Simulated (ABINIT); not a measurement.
# The band structure of NaH

NaH (space group Fm3̄m, No. 225), a = 4.773 Å. The bands below were taken from a PBE calculation by ABINIT (a plane-wave cutoff of 1034 eV). Dots are the computed points. Zero is the top of the valence band.

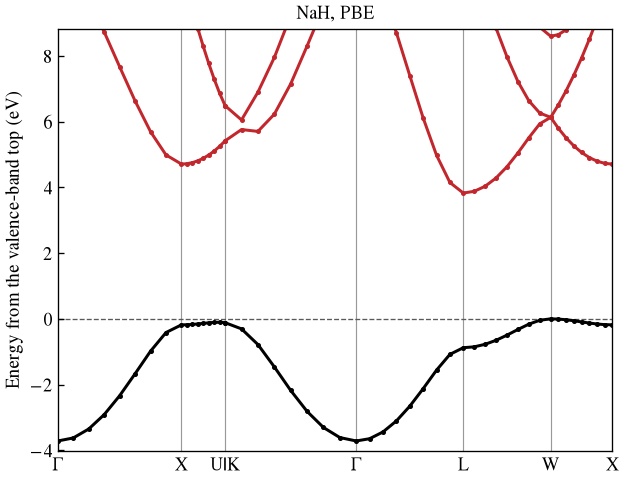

Along this path the valence-band top lies at W and the conduction-band bottom at L. That makes an indirect gap of 3.83 eV. Vertical transitions start at 4.71 eV, at L. The uppermost valence band stands alone and spans 3.7 eV. Gaps from PBE tend to fall short of measured ones, often by a third or more.

| point | highest filled (eV) | lowest empty (eV) | difference (eV) |
| --- | --- | --- | --- |
| Γ | −3.72 | 10.75 | 14.47 |
| X | −0.18 | 4.71 | 4.89 |
| U | −0.12 | 5.42 | 5.54 |
| K | −0.12 | 5.42 | 5.54 |
| L | −0.88 | 3.83 | 4.71 |
| W | 0.00 | 6.13 | 6.13 |

Some of these levels lie outside the frame of the plot.

Measured cost of this study's runs, whether or not they are used above (ABINIT, PBE, NaH, 2 atoms, cutoff 38 Ha), all on 1 thread of Arm Neoverse V2, shared host:

| run | k-mesh | wall time |
| --- | --- | --- |
| SCF | 8×8×8 | 11 s |
| bands | – | 8.4 s |

Each time is that of one step. Some steps read the files of earlier runs, which need not all be listed here.
